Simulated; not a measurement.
# InNi₂SbO₆: magnetic order against temperature

InNi₂SbO₆ in the trigonal space group R3, a = 5.286 Å and c = 14.240 Å. Classical Heisenberg spins (432 of them), simulated by Monte Carlo with exchange couplings computed with PBE with a Hubbard term (U − J = 6.0 eV on Ni, a chosen value on which the result depends).

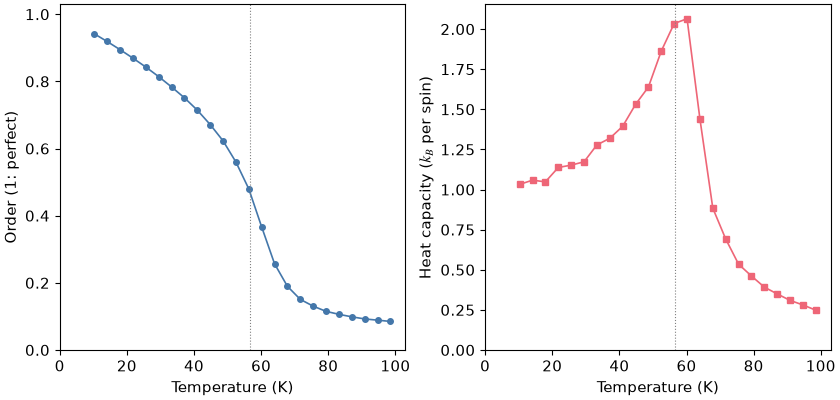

The heat capacity peaks near 57 K, where the antiferromagnetic order breaks down; the grid of temperatures makes this uncertain by some 4 K. Mean-field theory with the same couplings puts the transition at 86 K, about 50 % higher, because it leaves out the fluctuations of neighbouring spins. Couplings and temperature belong to the order that was computed; the real material may order differently. Above the peak a little order remains because the simulated piece of crystal is finite, and the scatter of the points is statistical. Towards low temperature the heat capacity tends to one k_B per spin, not to zero: the spins are classical vectors.

Cost of the run (SCF, exchange couplings and bands, from a saved state, PBE+U, spin-polarised, InNi2SbO6, 10 atoms, k-mesh 6×6×6, cutoff 420 eV): 13 min of wall time on 4 threads of Arm Neoverse V1, shared host. The earlier runs whose files it reads are not counted.
